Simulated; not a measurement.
# Zr$_{2}$N: geometry relaxation

The run: geometry relaxation of Zr$_{2}$N (P4₂/mnm, 6 atoms in the cell). Method and program: DFT LDA, scalar-relativistic, plane waves, PAW, no spin polarisation.

The structure derives from a Materials Project entry. It belongs to a series of runs on one base structure; here: volume × 0.98, shape and atoms relaxed.

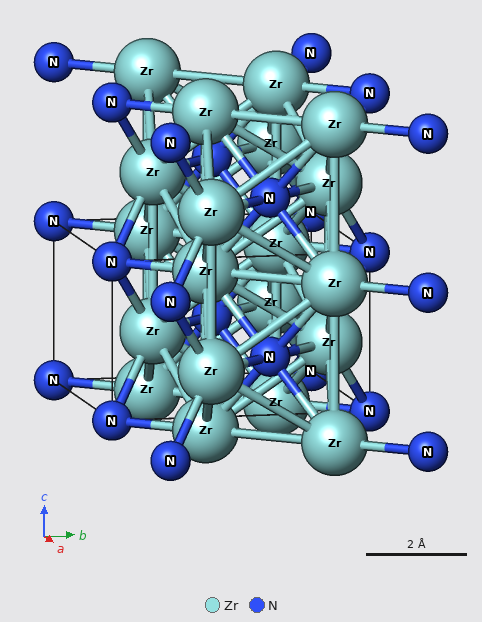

Figure 1. The starting structure (ball-and-stick view of the cell of the calculation, repeated 2 × 1 × 2, seen slightly off an axis). An atom can appear more than once, as a periodic image. Near neighbours in the periodic cell (some may lie outside the picture): Zr has 3 N at 2.22 Å and 11 Zr at 3.06 to 3.23 Å; N has 6 Zr at 2.22 Å.

The input:
```yaml
crystal:
  lattice:
    - [5.2961375266, 0.0, 0.0]
    - [0.0, 5.2961375266, 0.0]
    - [0.0, 0.0, 3.2296816651]
  atoms:
    - { symbol: Zr, position: [0.2957569113, 0.2957569113, 0.0] }
    - { symbol: Zr, position: [0.7042430887, 0.7042430887, 0.0] }
    - { symbol: Zr, position: [0.7957569113, 0.2042430887, 0.5] }
    - { symbol: Zr, position: [0.2042430887, 0.7957569113, 0.5] }
    - { symbol: "N", position: [0.0, 0.0, 0.0] }
    - { symbol: "N", position: [0.5, 0.5, 0.5] }
basis:
  ecutwfc: 420
kpoints:
  mp_grid: { grid: [8, 8, 12] }
hamiltonian:
  xc: lda
scf:
  occupations: { method: fermi_dirac, width: 0.15 }
output:
  forces: true
  stress: true
  eigenvalues: true
relax:
  adjacent_minimum: "off"
  f_tol: 0.001
  max_steps: 60
  cell: { stress_tol: 0.01, fix: [volume] }
```

Run as:
```bash
dft run input.yaml --threads 2 --pin off --max-ram 6144MiB --backend cpu --events-out ev --progress --plain --runs-dir out
```

What the program printed:
```
band count auto-derived: 36 (N_el = 58.0; filled up to band 29; 35 by the electrons, moments and atoms)
Engine: dft, aarch64-unknown-linux-gnu
Pseudopotentials: kind: paw
Pseudopotential: Zr, paw, valence charge 12, recommended cutoff 420 eV (normal), Zr.paw
Pseudopotential: N, paw, valence charge 5, recommended cutoff 420 eV (normal), N.paw
Functional definition: SPW92
  exchange = slater_x
  correlation = pw_c
Crystal: 6 atoms, lattice volume = 90.590 Å³
Basis set: ecut = 420 eV, 1795 PW (Γ)
Bands: 36, of which v1, the nominal top of the filled ones, is band 29 counted from 1 (28 counted from 0)
Symmetry: 16 space group operations
Space group: P42/mnm (ITA 136), of the structure as read, at distance tolerance 4.5e-5 Å
k-points: 105 of 768
Non-local potential: Zr, projectors of the file, l = 0: 3, l = 1: 2, l = 2: 2, l = 3: 2
Non-local potential: N, projectors of the file, l = 0: 2, l = 1: 2, l = 2: 1
PAW form: soft (Blöchl's): semilocal exchange-correlation on the pseudo side does not see the compensation charge
PAW frozen core: Zr, regenerated for the run's functional, and the local potential with it (the file was generated under x = pbe(κ = 0.804, μ = 0.2195149727645171), c = pbe(β = 0.06672455060314922))
PAW frozen core: N, regenerated for the run's functional, and the local potential with it (the file was generated under x = pbe(κ = 0.804, μ = 0.2195149727645171), c = pbe(β = 0.06672455060314922))
PAW one-centre angular grid: Zr, 590 points (default); XC on 64 Gauss nodes
PAW one-centre angular grid: N, 110 points (default); XC on 64 Gauss nodes
Initial density: superposition of atomic densities (neutral atoms: chi_scale 0, normalization atom), corrected by the library's trained network
Initial wavefunctions: pseudopotential atomic-orbital guess
Functional: x = slater, c = lda
SCF iter   1: F=—  HF=-17066.215593 eV  |F-HF|=—  |Δ(HF+E_count)|=         —  Δρ=8.36e-3  dr2=3.28e-2  ethr=1.77e-3  ⟨swp⟩=4.3  Hψ=14256  notcnv=0
preconditioner: auto → Kerker (q_TF=auto, 2.533 Å⁻¹)  [metal: Δε(μ)=0.004 eV  Ē_g=17.397 eV  σ=0.150 eV  W_gap=0.01  n_scr=22 (ndim 8)  ℏωp=27.6 eV  f_vac=0.000  D(μ)=3.07/eV (n_scr^D=22)]
SCF iter   2: F=—  HF=-17066.209241 eV  |F-HF|=—  |Δ(HF+E_count)|=   6.35e-3  Δρ=4.60e-3  dr2=8.14e-3  ethr=5.65e-5  ⟨swp⟩=2.1  Hψ=5351  notcnv=0
SCF iter   3: F=—  HF=-17066.208392 eV  |F-HF|=—  |Δ(HF+E_count)|=   8.49e-4  Δρ=1.48e-3  dr2=1.64e-3  ethr=1.40e-5  ⟨swp⟩=2.4  Hψ=5208  notcnv=0
SCF iter   4: F=—  HF=-17066.208131 eV  |F-HF|=—  |Δ(HF+E_count)|=   2.61e-4  Δρ=2.87e-4  dr2=4.93e-5  ethr=2.82e-6  ⟨swp⟩=2.0  Hψ=4720  notcnv=0
SCF iter   5: F=—  HF=-17066.208121 eV  |F-HF|=—  |Δ(HF+E_count)|=   1.02e-5  Δρ=3.68e-5  dr2=8.81e-7  ethr=8.50e-8  ⟨swp⟩=2.5  Hψ=6447  notcnv=0
SCF iter   6: F=-17066.208121 eV  HF=-17066.208121 eV  |F-HF|=1.91e-8  |Δ(HF+E_count)|=   1.36e-7  Δρ=7.52e-6  dr2=5.18e-8  ethr=1.72e-10  ⟨swp⟩=5.8  Hψ=15692  notcnv=0
SCF 1 converged in 6 iterations: F = -17066.208121 eV  dr2 = 5.18e-8
  greatest PAW one-centre occupation: 0.997 electrons in one spin orbital (limit 2), on the Zr atom at site 3 (counted from 0), in its partial waves of l = 0
relax step   1: F+E_penalty+E_count = -17066.20812060 eV  Δ(F+E_penalty+E_count) = +0.000e0 eV  max|allowed force component| = 3.417e-2 eV/Å  Δτ_max = 0.0000 Å  P = +4.182 GPa  Ω = 90.590 Å³  fix = [volume]  reactions: volume +4.182 GPa  (6 SCF iters, dr2 threshold 1.00e-7 eV, accepted)
Initial density: handed on by an earlier stage of this run
Initial wavefunctions: those handed on with the density
iter 1 solved again at ethr=1.62e-7 eV; its pass at ethr=3.10e-3 eV (dr2=9.41e-5 eV) is discarded
SCF iter   1: F=—  HF=-17066.208296 eV  |F-HF|=—  |Δ(HF+E_count)|=         —  Δρ=3.93e-4  dr2=9.07e-5  ethr=1.62e-7  ⟨swp⟩=2.3  Hψ=18120  notcnv=0
preconditioner: auto → Kerker (q_TF=auto, 2.533 Å⁻¹)  [metal: Δε(μ)=0.017 eV  Ē_g=17.391 eV  σ=0.150 eV  W_gap=0.03  n_scr=22 (ndim 8)  ℏωp=27.6 eV  f_vac=0.000  D(μ)=3.08/eV (n_scr^D=22)]
SCF iter   2: F=—  HF=-17066.208276 eV  |F-HF|=—  |Δ(HF+E_count)|=   2.05e-5  Δρ=2.10e-4  dr2=3.04e-5  ethr=1.56e-7  ⟨swp⟩=1.2  Hψ=3808  notcnv=0
SCF iter   3: F=—  HF=-17066.208265 eV  |F-HF|=—  |Δ(HF+E_count)|=   1.09e-5  Δρ=7.28e-5  dr2=6.65e-6  ethr=5.24e-8  ⟨swp⟩=2.0  Hψ=5096  notcnv=0
SCF iter   4: F=—  HF=-17066.208263 eV  |F-HF|=—  |Δ(HF+E_count)|=   1.58e-6  Δρ=2.20e-5  dr2=4.71e-7  ethr=1.15e-8  ⟨swp⟩=2.0  Hψ=4825  notcnv=0
SCF iter   5: F=-17066.208263 eV  HF=-17066.208263 eV  |F-HF|=3.51e-8  |Δ(HF+E_count)|=   1.61e-7  Δρ=7.08e-6  dr2=4.30e-8  ethr=1.26e-10  ⟨swp⟩=3.1  Hψ=13379  notcnv=0
SCF 2 converged in 5 iterations: F = -17066.208263 eV  dr2 = 4.30e-8
relax step   2: F+E_penalty+E_count = -17066.20826329 eV  Δ(F+E_penalty+E_count) = -1.427e-4 eV  max|allowed force component| = 4.795e-3 eV/Å  Δτ_max = 0.0034 Å  P = +4.129 GPa  Ω = 90.590 Å³  energy of the carried Pulay correction = +4.258e-15 eV  fix = [volume]  reactions: volume +4.129 GPa  (5 SCF iters, dr2 threshold 7.30e-8 eV, accepted)
iter 1 solved again at ethr=1.90e-8 eV; its pass at ethr=3.10e-3 eV (dr2=1.10e-5 eV) is discarded
SCF iter   1: F=—  HF=-17066.208435 eV  |F-HF|=—  |Δ(HF+E_count)|=         —  Δρ=1.36e-4  dr2=1.37e-5  ethr=1.90e-8  ⟨swp⟩=3.1  Hψ=19833  notcnv=0
preconditioner: auto → Kerker (q_TF=auto, 2.533 Å⁻¹)  [metal: Δε(μ)=0.015 eV  Ē_g=17.390 eV  σ=0.150 eV  W_gap=0.03  n_scr=22 (ndim 8)  ℏωp=27.6 eV  f_vac=0.000  D(μ)=3.08/eV (n_scr^D=22)]
SCF iter   2: F=—  HF=-17066.208431 eV  |F-HF|=—  |Δ(HF+E_count)|=   3.71e-6  Δρ=7.77e-5  dr2=5.08e-6  ethr=1.90e-8  ⟨swp⟩=1.1  Hψ=3792  notcnv=0
SCF iter   3: F=-17066.208429 eV  HF=-17066.208429 eV  |F-HF|=2.69e-8  |Δ(HF+E_count)|=   2.15e-6  Δρ=9.60e-6  dr2=6.81e-8  ethr=4.40e-10  ⟨swp⟩=3.1  Hψ=15752  notcnv=0
SCF 3 converged in 3 iterations: F = -17066.208429 eV  dr2 = 6.81e-8
relax step   3: F+E_penalty+E_count = -17066.20842897 eV  Δ(F+E_penalty+E_count) = -1.657e-4 eV  max|allowed force component| = 2.395e-5 eV/Å  Δτ_max = 0.0004 Å  P = +4.128 GPa  Ω = 90.590 Å³  energy of the carried Pulay correction = +3.426e-16 eV  fix = [volume]  reactions: volume +4.128 GPa  (3 SCF iters, dr2 threshold 2.55e-7 eV, accepted)
Initial wavefunctions: pseudopotential atomic-orbital guess (no wavefunctions were taken with the density)
iter 1 solved again at ethr=1.46e-8 eV; its pass at ethr=3.10e-3 eV (dr2=8.45e-6 eV) is discarded
SCF iter   1: F=—  HF=-17066.208394 eV  |F-HF|=—  |Δ(HF+E_count)|=         —  Δρ=9.89e-6  dr2=6.75e-8  ethr=1.46e-8  ⟨swp⟩=3.4  Hψ=25397  notcnv=0
preconditioner: auto → Kerker (q_TF=auto, 2.533 Å⁻¹)  [metal: Δε(μ)=0.015 eV  Ē_g=17.392 eV  σ=0.150 eV  W_gap=0.03  n_scr=22 (ndim 8)  ℏωp=27.6 eV  f_vac=0.000  D(μ)=3.08/eV (n_scr^D=22)]
SCF iter   2: F=—  HF=-17066.208394 eV  |F-HF|=—  |Δ(HF+E_count)|=   2.23e-7  Δρ=6.13e-6  dr2=2.99e-8  ethr=1.16e-10  ⟨swp⟩=1.3  Hψ=3993  notcnv=0
SCF iter   3: F=—  HF=-17066.208394 eV  |F-HF|=—  |Δ(HF+E_count)|=   7.82e-9  Δρ=1.85e-6  dr2=3.23e-9  ethr=5.16e-11  ⟨swp⟩=2.0  Hψ=4863  notcnv=0
SCF iter   4: F=—  HF=-17066.208394 eV  |F-HF|=—  |Δ(HF+E_count)|=  7.86e-10  Δρ=5.07e-7  dr2=1.02e-10  ethr=5.56e-12  ⟨swp⟩=2.0  Hψ=4849  notcnv=0
SCF iter   5: F=—  HF=-17066.208394 eV  |F-HF|=—  |Δ(HF+E_count)|=  1.46e-11  Δρ=1.01e-7  dr2=8.30e-12  ethr=1.00e-12  ⟨swp⟩=1.0  Hψ=3783  notcnv=0
SCF iter   6: F=-17066.208394 eV  HF=-17066.208394 eV  |F-HF|=7.28e-12  |Δ(HF+E_count)|=  3.64e-12  Δρ=1.67e-8  dr2=2.63e-13  ethr=1.00e-12  ⟨swp⟩=5.5  Hψ=15319  notcnv=0
SCF 4 converged in 6 iterations: F = -17066.208394 eV  dr2 = 2.63e-13
  greatest PAW one-centre occupation: 0.997 electrons in one spin orbital (limit 2), on the Zr atom at site 1 (counted from 0), in its partial waves of l = 0
relax step   4: F+E_penalty+E_count = -17066.20839408 eV  Δ(F+E_penalty+E_count) = +3.489e-5 eV  max|allowed force component| = 1.833e-6 eV/Å  Δτ_max = 0.0000 Å  P = +4.128 GPa  Ω = 90.590 Å³  fix = [volume]  reactions: volume +4.128 GPa  stress off target by 1.59e-3 GPa on what of the cell is left free  SCF on the basis re-selected at this cell (its energy is not comparable with the rows above)  (6 SCF iters)
```

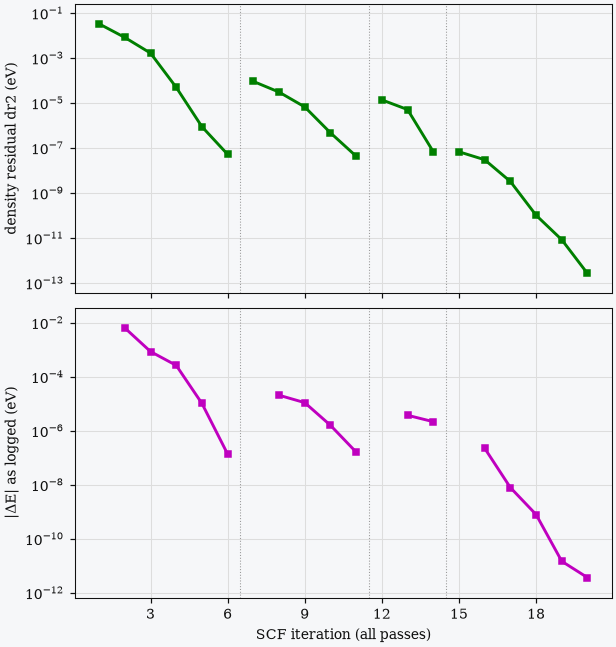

Figure 2. Convergence of the self-consistent field: density residual dr2 and size of the energy change against the SCF iteration. The dotted lines part the SCF passes of the relaxation: geometry steps, rejected trials and re-solves on a re-selected basis. The passes take 6, 5, 3 and 6 iterations.

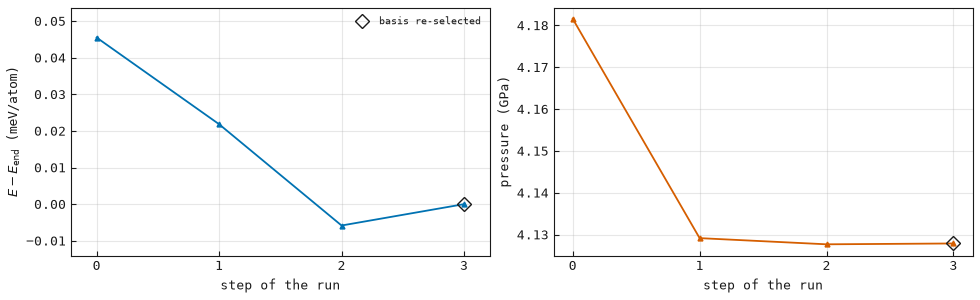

Figure 3. Progress of the relaxation, step by step (the first geometry is step 0 here and step 1 in the log). No atom moves by more than 0.005 Å relative to the cell. Distances before and after: Zr1–Zr2 3.060 → 3.065 Å. The space group stays P4_2/mnm (No. 136). The energy falls by 0.1 meV per atom in 2 geometry steps. Largest force component: 0.034 eV/Å at the start, under 0.0001 eV/Å at the end. Pressure: 4.18 GPa at the start and 4.13 GPa at the end. A last SCF at the same geometry on a re-selected plane-wave basis shifts the energy by +0.0 meV per atom. (Atoms are counted from 1 in the order of the input.)

```
basis re-selected at this cell: Δ(F+E_penalty+E_count) = +3.489e-5 eV, ΔP = +0.000 GPa vs the last step (what re-selecting the basis moved, of the pressure what is left beyond the Pulay correction that the steps carried, after the strain that the cell walked since its last selection, with what the two solves' SCF thresholds leave and, on support functions, any second-order correction that the steps lacked; it is no measure of the basis error at this ecutwfc). This SCF's stress stands 1.59e-3 GPa from its target on what of the cell is left free (relax.cell.stress_tol is 1.00e-2 GPa) and its largest allowed force component is 1.83e-6 eV/Å (relax.f_tol is 1.00e-3 eV/Å): within both
SCF converged after 6 iterations
Free energy (F): -17066.208394 eV
Harris-Foulkes:  -17066.208394 eV  (|F-HF|=7.28e-12)
Internal energy: -17065.978256 eV  (E = F + TS)
E sigma→0 (E₀):  -17066.093325 eV
Entropy (-TS):   -0.230138 eV (-38.356 meV/atom)
Fermi energy:    15.839030 eV
--- Per-component energies (eV) ---
  E_band       = -230.989213
  E_kinetic    = 1613.427766
  E_local      = -2625.863728  (includes V_loc(G=0)·N_el)
  E_nonlocal   = 426.769041
  E_hartree    = 826.668005
  E_xc         = -768.911483
  E_vxc        = -924.989129  (∫ρ·V_xc dr)
  E_paw        = -11632.446041  (= ΣΔE_a)
  E_vpaw       = -373.669447  (= ΣTr[D̂ρ^β])
  E_aug_tail   = 0.000277  (compensation charges beyond the density's cutoff)
  E_ewald      = -4907.263784
  E_core_change = 1.641692  (= ΣΔE_core)
  E_smearing   = -0.230138  (= −TS)
  E_closure    = 0.000000  (closes the sum)
  Σ components = -17066.208394   (vs F -17066.208394, Δ=0.00e0)
--- Forces (eV/Å), atoms counted from 1 ---
  atom   1  Zr    -0.00000183    -0.00000183    -0.00000000
  atom   2  Zr     0.00000183     0.00000183     0.00000000
  atom   3  Zr    -0.00000183     0.00000183    -0.00000000
  atom   4  Zr     0.00000183    -0.00000183     0.00000000
  atom   5  N      0.00000000    -0.00000000    -0.00000000
  atom   6  N     -0.00000000    -0.00000000     0.00000000
  max |Σ_I F_I| component: 1.91e-17 eV/Å
--- Stress (GPa, compression-positive) ---
        4.127086       0.000000       0.000000
        0.000000       4.127086       0.000000
        0.000000       0.000000       4.129474
  P = ⅓ Tr σ = 4.1279 GPa (41.279 kbar)
--- Band table (eV; the first three rows and the last of 105) ---
  k-point 0: bands = ["-32.5840", "-32.3977", "-32.3977", "-32.3171", "-11.7850", "-11.0375", "-10.9414", "-10.9414", "-10.6437", "-10.4055", "-10.3093", "-10.3093", "-10.1446", "-10.1291", "-10.1291", "-10.0782", "0.4712", "2.3390", "9.7033", "9.7033", "10.3903", "11.6001", "11.6001", "11.8912", "12.4746", "13.7252", "16.3233", "16.3460", "16.5341", "16.8726", "16.8726", "17.1760", "17.2203", "17.2203", "18.2580", "18.8613"]
  k-point 1: bands = ["-32.5763", "-32.3945", "-32.3945", "-32.3184", "-11.7605", "-11.0186", "-10.9242", "-10.9242", "-10.6743", "-10.4223", "-10.3508", "-10.3508", "-10.1996", "-10.1369", "-10.1369", "-10.0914", "0.5231", "2.3223", "9.8205", "9.8205", "10.2903", "11.6057", "11.6057", "12.0550", "12.3863", "13.8352", "16.0931", "16.2007", "16.2007", "16.2098", "16.6984", "17.3365", "17.8288", "17.8288", "18.3647", "18.7811"]
  k-point 2: bands = ["-32.5543", "-32.3857", "-32.3857", "-32.3226", "-11.6903", "-10.9637", "-10.8744", "-10.8744", "-10.7534", "-10.4821", "-10.4601", "-10.4601", "-10.3398", "-10.1635", "-10.1635", "-10.1309", "0.6641", "2.2646", "10.1117", "10.1323", "10.1323", "11.6152", "11.6152", "12.1488", "12.4510", "14.1424", "15.4694", "15.4694", "15.6914", "15.8655", "16.9686", "17.7963", "18.4139", "18.4139", "18.5849", "18.5849"]
  k-point 104: bands = ["-32.3961", "-32.3961", "-32.3550", "-32.3550", "-11.5414", "-11.5414", "-11.1765", "-11.1765", "-10.4789", "-10.4789", "-10.4368", "-10.4368", "-10.4153", "-10.4153", "-10.2435", "-10.2435", "1.4230", "1.4230", "10.8352", "10.8352", "10.8779", "10.8779", "11.0864", "11.0864", "14.1687", "14.1687", "14.7682", "14.7682", "15.6868", "15.6868", "17.0835", "17.0835", "18.6473", "18.6473", "19.9429", "19.9429"]
--- Relaxed structure (3 steps of the walk, 3 accepted, 1 SCFs on fresh bases) ---
  F+E_penalty+E_count = -17066.20839408 eV   max|allowed force component| = 1.833e-6 eV/Å   (the final SCF, on the basis selected at the relaxed cell)
  cell:  # Å, volume = 90.5896 Å³
    - [5.295000653478097, 5.677803257588127e-35, 4.542242606070501e-34]
    - [5.677803257588127e-35, 5.295000653478097, 1.4194508143970316e-35]
    - [2.769942734602616e-34, 8.656071045633175e-36, 3.2310686837960887]
  atoms:
    - { symbol: Zr, position: [0.295358593679578, 0.295358593679578, -9.608702677125159e-36] }
    - { symbol: Zr, position: [0.7046414063204222, 0.7046414063204222, -2.451675046708902e-35] }
    - { symbol: Zr, position: [0.7953585936795782, 0.20464140632042208, 0.5000000000000001] }
    - { symbol: Zr, position: [0.20464140632042208, 0.7953585936795782, 0.5000000000000001] }
    - { symbol: N, position: [1.364770919737986e-20, 3.411927299344949e-21, 3.5930724556280116e-35] }
    - { symbol: N, position: [0.5000000000000001, 0.5000000000000001, 0.5000000000000001] }
```

Trajectory as extended XYZ (Å, eV, eV/Å), 4 frames, from step=1 to step=4:
```
6
Lattice="5.2961 0.0000 0.0000 0.0000 5.2961 0.0000 0.0000 0.0000 3.2297" Properties=species:S:1:pos:R:3:forces:R:3 step=1 energy=-17066.20812 pressure_GPa=4.18
Zr    1.5664    1.5664    0.0000   -0.0342  -0.0342   0.0000
Zr    3.7298    3.7298    0.0000    0.0342   0.0342   0.0000
Zr    4.2144    1.0817    1.6148   -0.0342   0.0342   0.0000
Zr    1.0817    4.2144    1.6148    0.0342  -0.0342   0.0000
N     0.0000    0.0000    0.0000    0.0000   0.0000   0.0000
N     2.6481    2.6481    1.6148    0.0000   0.0000   0.0000
6
Lattice="5.2981 0.0000 0.0000 0.0000 5.2981 0.0000 0.0000 0.0000 3.2273" Properties=species:S:1:pos:R:3:forces:R:3 step=2 energy=-17066.20826 pressure_GPa=4.13
Zr    1.5646    1.5646    0.0000    0.0048   0.0048   0.0000
Zr    3.7336    3.7336    0.0000   -0.0048  -0.0048   0.0000
Zr    4.2136    1.0845    1.6136    0.0048  -0.0048   0.0000
Zr    1.0845    4.2136    1.6136   -0.0048   0.0048   0.0000
N     0.0000    0.0000    0.0000    0.0000   0.0000   0.0000
N     2.6491    2.6491    1.6136    0.0000   0.0000   0.0000
6
Lattice="5.2950 0.0000 0.0000 0.0000 5.2950 0.0000 0.0000 0.0000 3.2311" Properties=species:S:1:pos:R:3:forces:R:3 step=3 energy=-17066.20843 pressure_GPa=4.13
Zr    1.5639    1.5639    0.0000    0.0000   0.0000   0.0000
Zr    3.7311    3.7311    0.0000    0.0000   0.0000   0.0000
Zr    4.2114    1.0836    1.6155    0.0000   0.0000   0.0000
Zr    1.0836    4.2114    1.6155    0.0000   0.0000   0.0000
N     0.0000    0.0000    0.0000    0.0000   0.0000   0.0000
N     2.6475    2.6475    1.6155    0.0000   0.0000   0.0000
6
Lattice="5.2950 0.0000 0.0000 0.0000 5.2950 0.0000 0.0000 0.0000 3.2311" Properties=species:S:1:pos:R:3:forces:R:3 step=4 energy=-17066.20839 pressure_GPa=4.13
Zr    1.5639    1.5639    0.0000    0.0000   0.0000   0.0000
Zr    3.7311    3.7311    0.0000    0.0000   0.0000   0.0000
Zr    4.2114    1.0836    1.6155    0.0000   0.0000   0.0000
Zr    1.0836    4.2114    1.6155    0.0000   0.0000   0.0000
N     0.0000    0.0000    0.0000    0.0000   0.0000   0.0000
N     2.6475    2.6475    1.6155    0.0000   0.0000   0.0000
```

Results in brief:

| quantity | value |
| --- | --- |
| outcome | converged |
| space group (tolerance 0.01 Å) | P4₂/mnm (136) |
| electrons treated | 58 |
| free energy | −17066.2084 eV |
| Fermi energy | 15.839 eV |
| gap on the k-point mesh | none (metallic) |
| pressure | 4.13 GPa |
| final volume | 90.59 Å³ |
| largest force (length of the vector) at the end | under 0.001 eV/Å |
| final cell | a = 5.295 Å, b = 5.295 Å, c = 3.231 Å, α = 90.00°, β = 90.00°, γ = 90.00° |
| hardware | 2 threads of Arm Neoverse V2, 24 GiB of memory available, shared host |
| wall time | 36 s (CPU time 71 s) |
| peak memory | 0.54 GiB |

Notes:

Results for this metal are sensitive to the k-point mesh.
